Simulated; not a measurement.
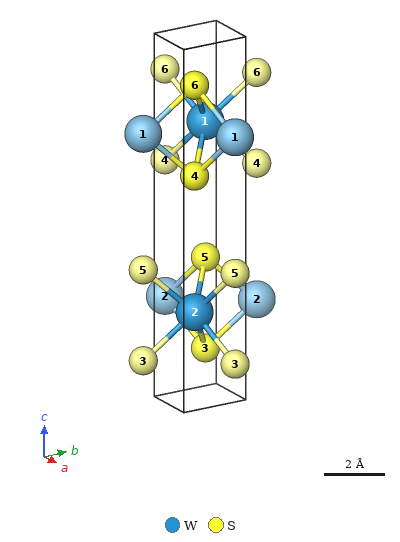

Fig. 1: The structure as given in the input (ball-and-stick view of the cell of the calculation, seen slightly off an axis; neighbours outside the cell are drawn fainter; atoms are numbered from 1 in the order of the input). An atom can appear more than once, as a periodic image.

# Band-structure calculation, with input and output: WS2

WS2 (6 atoms in the cell), computed with DFT, r2SCAN, plane waves, PAW, no spin polarisation.

The structure derives from a Materials Project entry. The geometry comes from this level: r2scan-rvv10. Figures and captions count atoms from 1; the log counts them from 0 in places.

## Input
```yaml
crystal:
  lattice:
    - [3.1699436886, 0.0, 0.0]
    - [-1.5849718443, 2.7452517629, 0.0]
    - [0.0, 0.0, 12.4910733437]
  atoms:
    - { symbol: W, position: [0.3333333333, 0.6666666667, 0.75] }
    - { symbol: W, position: [0.6666666667, 0.3333333333, 0.25] }
    - { symbol: S, position: [0.3333333333, 0.6666666667, 0.1248922593] }
    - { symbol: S, position: [0.6666666667, 0.3333333333, 0.6248922593] }
    - { symbol: S, position: [0.3333333333, 0.6666666667, 0.3751077407] }
    - { symbol: S, position: [0.6666666667, 0.3333333333, 0.8751077407] }
kpoints:
  mp_grid: { grid: [12, 12, 2] }
  band_path:
    path:
      - [0.0, 0.0, 0.0]
      - [0.5, 0.0, 0.0]
      - [0.3333333333, 0.3333333333, 0.0]
      - [0.0, 0.0, 0.5]
      - [0.5, 0.0, 0.5]
      - [0.3333333333, 0.3333333333, 0.5]
      - [0.171875, 0.174479, 0.0]
    npoints: 1
hamiltonian:
  xc: r2scan
scf:
  occupations: { method: fixed }
  n_extra_bands: 5
output:
  forces: true
  stress: true
  eigenvalues: true
  write_density: true
  write_potential: true
  elf: true
  volumetric_format: npy
```

Run on 4 threads of Intel Xeon @ 2.50GHz (Skylake/Cascade Lake), 64 GiB of memory available, shared host.

Launch command:
```bash
dft run input.yaml --threads 4 --pin off --max-ram 5529MiB --backend cpu --events-out ev --progress --plain --runs-dir out
```

## The program's output
```
scf.n_extra_bands = 5 over 26 filled bands (N_el = 52.0): the run solves 31 bands
Engine: dft, x86_64-unknown-linux-gnu
Pseudopotentials: kind: paw
Pseudopotential: W, paw, valence charge 14, recommended cutoff 500 eV (meta_gga), W.paw
Pseudopotential: S, paw, valence charge 6, recommended cutoff 500 eV (meta_gga), S.paw
Functional definition: r2SCAN
  parameter k0 = 0.174
  parameter k1 = 0.065
  parameter a1 = 4.9479
  exchange = r2scan_x(k0 = k0, k1 = k1, a1 = a1)
  correlation = r2scan_c
Crystal: 6 atoms, lattice volume = 108.701 Å³
Basis set: ecut = 500 eV, 2763 PW (Γ), exchange–correlation on 96×96×384 points (64 copies of the dense FFT grid, shifted against one another)
Bands: 31, of which v1, the nominal top of the filled ones, is band 26 counted from 1 (25 counted from 0)
Symmetry: 24 space group operations
Space group: P63/mmc (ITA 194), of the structure as read, at distance tolerance 4.8e-5 Å
k-points: 38 of 288
Non-local potential: W, projectors of the file, l = 0: 3, l = 1: 2, l = 2: 2, l = 3: 1
Non-local potential: S, projectors of the file, l = 0: 2, l = 1: 2, l = 2: 2
PAW form: soft (Blöchl's): semilocal exchange-correlation on the pseudo side does not see the compensation charge
PAW frozen core: W, regenerated for the run's functional (the file was generated under x = pbe(κ = 0.804, μ = 0.2195149727645171), c = pbe(β = 0.06672455060314922))
PAW frozen core: S, regenerated for the run's functional (the file was generated under x = pbe(κ = 0.804, μ = 0.2195149727645171), c = pbe(β = 0.06672455060314922))
PAW one-centre angular grid: W, 590 points (default); XC on 160 Gauss nodes
PAW one-centre angular grid: S, 302 points (default); XC on 160 Gauss nodes
Initial density: superposition of atomic densities (neutral atoms: chi_scale 0, normalization atom), corrected by the library's trained network
Initial wavefunctions: pseudopotential atomic-orbital guess
Functional: x = r2scan, c = r2scan; τ floored in thin density (d = 2e-4 eV/Å³)
SCF iter   1: F=—  HF=-24423.134683 eV  |F-HF|=—  |Δ(HF+E_count)|=         —  Δρ=7.90e-3  dr2=4.42e-2  dr2_τ=1.67e-1  ethr=1.77e-3  ⟨swp⟩=5.0  Hψ=4796  notcnv=0  defer=83
preconditioner: auto → Resta (q_TF=auto, 2.413 Å⁻¹)  ε∞=7.0  [insulator: Δε(μ)=1.147 eV  Ē_g=8.712 eV  n_scr=26 (ndim 8)  ℏωp=21.4 eV  f_vac=0.024  ε∞_Penn≈7.0]
SCF iter   2: F=—  HF=-24423.274086 eV  |F-HF|=—  |Δ(HF+E_count)|=   1.39e-1  Δρ=4.65e-3  dr2=1.52e-2  dr2_τ=2.05e-3  ethr=8.51e-5  ⟨swp⟩=2.4  Hψ=2272  notcnv=0  defer=110
SCF iter   3: F=—  HF=-24423.278327 eV  |F-HF|=—  |Δ(HF+E_count)|=   4.24e-3  Δρ=2.70e-3  dr2=3.78e-3  dr2_τ=3.44e-4  ethr=2.92e-5  ⟨swp⟩=2.5  Hψ=1648  notcnv=0  defer=112
SCF iter   4: F=—  HF=-24423.281721 eV  |F-HF|=—  |Δ(HF+E_count)|=   3.39e-3  Δρ=2.27e-4  dr2=5.17e-5  dr2_τ=6.26e-6  ethr=7.27e-6  ⟨swp⟩=2.5  Hψ=1945  notcnv=0  defer=112
SCF iter   5: F=—  HF=-24423.281758 eV  |F-HF|=—  |Δ(HF+E_count)|=   3.63e-5  Δρ=7.02e-5  dr2=9.90e-6  dr2_τ=4.35e-7  ethr=9.95e-8  ⟨swp⟩=2.1  Hψ=1930  notcnv=0  defer=97
SCF iter   6: F=—  HF=-24423.281761 eV  |F-HF|=—  |Δ(HF+E_count)|=   3.51e-6  Δρ=1.31e-5  dr2=3.27e-7  dr2_τ=3.89e-8  ethr=1.90e-8  ⟨swp⟩=2.0  Hψ=1745  notcnv=0  defer=98
SCF iter   7: F=-24423.281761 eV  HF=-24423.281761 eV  |F-HF|=8.30e-9  |Δ(HF+E_count)|=   1.58e-7  Δρ=2.75e-6  dr2=5.90e-9  dr2_τ=6.20e-10  ethr=1.92e-10  ⟨swp⟩=16.1  Hψ=10205  notcnv=0
SCF 1 converged in 7 iterations: F = -24423.281761 eV  dr2 = 5.90e-9
  greatest PAW one-centre occupation: 0.999 electrons in one spin orbital (limit 2), on the W atom at site 1 (counted from 0), in its partial waves of l = 0
```

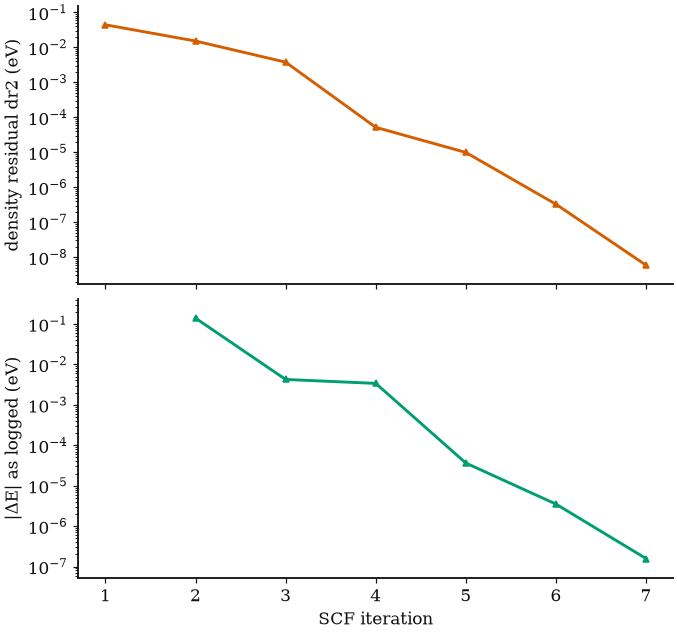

Fig. 2: Convergence of the self-consistent field: density residual dr2 and size of the energy change against the SCF iteration. The residual falls at every step.

```
NSCF: frozen V_eff on 7 k-points
SCF converged after 7 iterations
Free energy (F): -24423.281761 eV
Harris-Foulkes:  -24423.281761 eV  (|F-HF|=8.30e-9)
Internal energy: -24423.281761 eV  (E = F + TS)
E sigma→0 (E₀):  -24423.281761 eV
Fermi energy:    11.240574 eV
--- Per-component energies (eV) ---
  E_band       = -431.739269
  E_kinetic    = 1334.060805
  E_local      = -3633.707645  (includes V_loc(G=0)·N_el)
  E_nonlocal   = 115.575003
  E_hartree    = 1447.737195
  E_xc         = -867.034946
  E_vxc        = -900.432432  (∫ρ·V_xc dr)
  E_paw        = -19624.427506  (= ΣΔE_a)
  E_vpaw       = -287.211195  (= ΣTr[D̂ρ^β])
  E_aug_tail   = -0.000096  (compensation charges beyond the density's cutoff)
  E_vtau       = 44.502508  (kinetic-family band-sum trace: ∫τ·v_τ [+ j·A + Jᵃ·Aᵃ] dr)
  E_ewald      = -3193.869607
  E_core_change = -1.614965  (= ΣΔE_core)
  E_smearing   = -0.000000  (= −TS)
  E_closure    = -0.000000  (closes the sum)
  Σ components = -24423.281761   (vs F -24423.281761, Δ=0.00e0)
--- Forces (eV/Å), atoms counted from 1 ---
  atom   1  W      0.00000000     0.00000000    -0.00000000
  atom   2  W     -0.00000000    -0.00000000     0.00000000
  atom   3  S     -0.00000000     0.00000000     0.05204171
  atom   4  S      0.00000000    -0.00000000     0.05204171
  atom   5  S     -0.00000000     0.00000000    -0.05204171
  atom   6  S     -0.00000000    -0.00000000    -0.05204171
  max |Σ_I F_I| component: 6.94e-18 eV/Å
--- Stress (GPa, compression-positive) ---
        1.313029       0.000000      -0.000000
        0.000000       1.313029       0.000000
       -0.000000       0.000000       1.124562
  P = ⅓ Tr σ = 1.2502 GPa (12.502 kbar)
--- Band table (eV; the first three rows and the last of 38) ---
  k-point 0: bands = ["-65.2885", "-65.2885", "-28.9328", "-28.9328", "-28.7641", "-28.7641", "-28.7641", "-28.7641", "-5.0656", "-4.8743", "-3.4142", "-3.0459", "3.4196", "4.3766", "7.3704", "7.5269", "7.5269", "7.5394", "7.5394", "8.8039", "8.8039", "8.8485", "8.8485", "9.5276", "10.0885", "11.2406", "13.6742", "13.6742", "13.6829", "13.6829", "13.7419"]
  k-point 1: bands = ["-65.2885", "-65.2885", "-28.9328", "-28.9328", "-28.7640", "-28.7640", "-28.7640", "-28.7640", "-4.9783", "-4.9783", "-3.2243", "-3.2243", "3.8388", "3.8388", "7.5331", "7.5331", "7.5331", "7.5331", "8.2690", "8.2690", "8.8262", "8.8262", "8.8262", "8.8262", "10.9080", "10.9080", "13.6695", "13.6695", "13.6695", "13.6695", "13.8296"]
  k-point 2: bands = ["-65.2871", "-65.2871", "-28.9281", "-28.9281", "-28.7896", "-28.7896", "-28.7700", "-28.7699", "-4.9446", "-4.7534", "-3.3651", "-3.0080", "3.5634", "4.5195", "7.1655", "7.2184", "7.2390", "7.6411", "7.6588", "8.3317", "8.6143", "8.6632", "8.8767", "9.7175", "10.0906", "11.0185", "13.5500", "13.5889", "13.6237", "13.6453", "13.6775"]
  k-point 37: bands = ["-65.2661", "-65.2661", "-29.0410", "-29.0410", "-29.0044", "-29.0044", "-28.8530", "-28.8530", "-2.3998", "-2.3998", "-2.2914", "-2.2914", "4.5105", "4.5105", "4.9220", "4.9220", "5.8571", "5.8571", "6.3224", "6.3224", "7.2597", "7.2597", "8.0148", "8.0148", "10.5456", "10.5456", "12.5368", "12.5368", "14.0523", "14.0523", "14.8646"]
```

## File rho_z.tsv
```
# z_ang	rho[e/angstrom^3]
# format = dft-planar-average/11
# lattice	3.169943689	0.000000000	0.000000000
# lattice	-1.584971844	2.745251763	0.000000000
# lattice	0.000000000	0.000000000	12.491073344
# sites	6
# site	74	0.000000000	1.830167842	9.368305008
# site	74	1.584971844	0.915083921	3.122768336
# site	16	0.000000000	1.830167842	1.560038371
# site	16	1.584971844	0.915083921	7.805575043
# site	16	0.000000000	1.830167842	4.685498301
# site	16	1.584971844	0.915083921	10.931034973
0.000000	4.205371e-2
0.130115	4.573559e-2
0.260231	5.728814e-2
0.390346	7.812303e-2
0.520461	1.104201e-1
0.650577	1.562459e-1
0.780692	2.151360e-1
0.910807	2.808713e-1
1.040923	3.416212e-1
1.171038	3.859414e-1
1.301153	4.113468e-1
1.431269	4.268512e-1
1.561384	4.449783e-1
1.691500	4.706088e-1
1.821615	4.969448e-1
1.951730	5.130405e-1
2.081846	5.157132e-1
2.211961	5.205502e-1
2.342076	5.599580e-1
2.472192	6.606722e-1
2.602307	8.193002e-1
2.732422	9.946310e-1
2.862538	1.132618e0
2.992653	1.207247e0
3.122768	1.228333e0
3.252884	1.207247e0
3.382999	1.132618e0
3.513114	9.946310e-1
3.643230	8.193002e-1
3.773345	6.606722e-1
3.903460	5.599580e-1
4.033576	5.205502e-1
4.163691	5.157132e-1
4.293806	5.130405e-1
4.423922	4.969448e-1
4.554037	4.706088e-1
4.684153	4.449783e-1
4.814268	4.268512e-1
4.944383	4.113468e-1
5.074499	3.859414e-1
5.204614	3.416212e-1
5.334729	2.808713e-1
5.464845	2.151360e-1
5.594960	1.562459e-1
5.725075	1.104201e-1
5.855191	7.812303e-2
5.985306	5.728814e-2
6.115421	4.573559e-2
6.245537	4.205371e-2
6.375652	4.573559e-2
6.505767	5.728814e-2
6.635883	7.812303e-2
6.765998	1.104201e-1
6.896113	1.562459e-1
7.026229	2.151360e-1
7.156344	2.808713e-1
7.286459	3.416212e-1
7.416575	3.859414e-1
7.546690	4.113468e-1
7.676805	4.268512e-1
7.806921	4.449783e-1
7.937036	4.706088e-1
8.067152	4.969448e-1
8.197267	5.130405e-1
8.327382	5.157132e-1
8.457498	5.205502e-1
8.587613	5.599580e-1
8.717728	6.606722e-1
8.847844	8.193002e-1
8.977959	9.946310e-1
9.108074	1.132618e0
9.238190	1.207247e0
9.368305	1.228333e0
9.498420	1.207247e0
9.628536	1.132618e0
9.758651	9.946310e-1
9.888766	8.193002e-1
10.018882	6.606722e-1
10.148997	5.599580e-1
10.279112	5.205502e-1
10.409228	5.157132e-1
10.539343	5.130405e-1
10.669458	4.969448e-1
10.799574	4.706088e-1
10.929689	4.449783e-1
11.059805	4.268512e-1
11.189920	4.113468e-1
11.320035	3.859414e-1
11.450151	3.416212e-1
11.580266	2.808713e-1
11.710381	2.151360e-1
11.840497	1.562459e-1
11.970612	1.104201e-1
12.100727	7.812303e-2
12.230843	5.728814e-2
12.360958	4.573559e-2
```

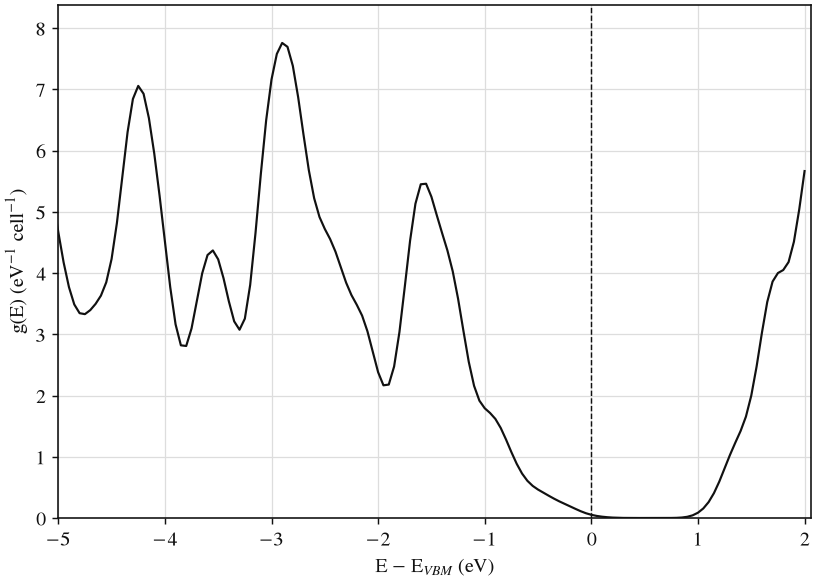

Fig. 3: Density of states (the curve is built from the levels of the k mesh with Gaussians 0.3 eV wide, which also blur the band edges), with energies from the valence-band top. There is a gap of 1.16 eV on the k-point mesh. The curves stop near 2.0 eV above the Fermi level, where the computed bands end. Small ripples come from the finite k-point mesh.

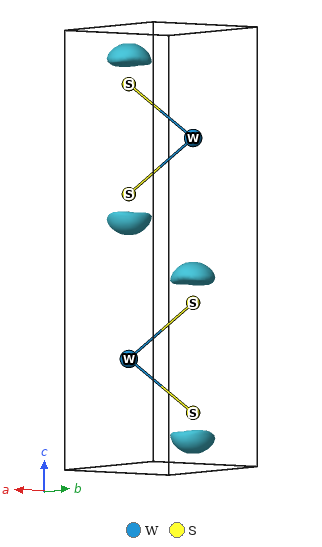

Fig. 4: Isosurface of the electron localisation function at 0.9 (cyan), seen at an oblique angle. Only the valence region is drawn (cores and ρ < 0.01 e/Å³ removed). Sticks mark near contacts. The outline is the cell set on symmetry axes. Along the contacts the grid gives the following. W–S (2.41 Å): the ELF is about 0.50 at the midpoint. Core electrons are frozen (PAW), so the fields are smoothed inside the atomic spheres.

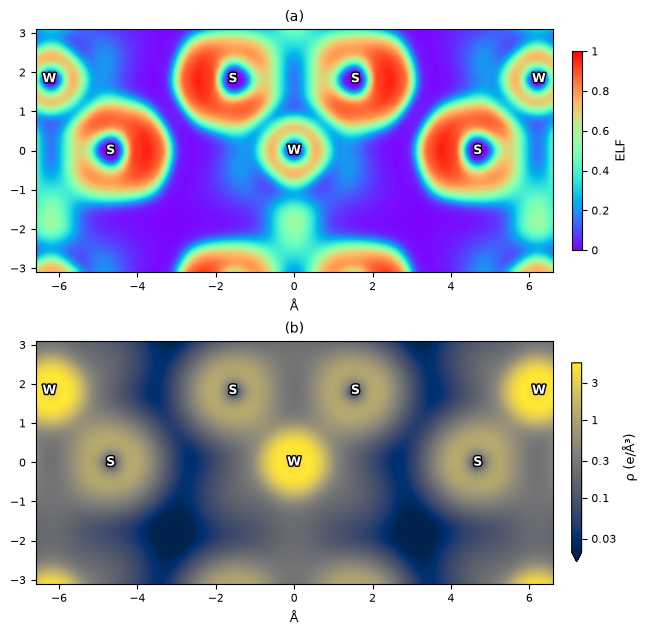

Fig. 5: (a) electron localisation function; (b) valence pseudo-density on the (110) plane of the conventional cell. Atoms in the plane: W and S. W–S (2.41 Å): the density is about 0.64 e/Å³ at the midpoint; the ELF is about 0.50 at the midpoint. Away from the nuclei the density in this plane falls to 0.01 e/Å³ at its lowest. The ELF has a maximum of about 0.55 in the space between the atoms. The strong features right at W lie inside the PAW spheres (semicore, d or f shells) and say nothing about bonding.

## Summary

- outcome: converged
- space group (tolerance 0.01 Å): P6₃/mmc (194)
- electrons treated: 52
- free energy: −24423.2818 eV
- Fermi energy: 11.241 eV
- gap on the k-point mesh: 1.16 eV
- pressure: 1.25 GPa
- largest force (length of the vector): 0.052 eV/Å
- wall time: 5.9 s (CPU time 21 s)
- peak memory: 0.76 GiB

Spin–orbit coupling is left out, which matters for W.
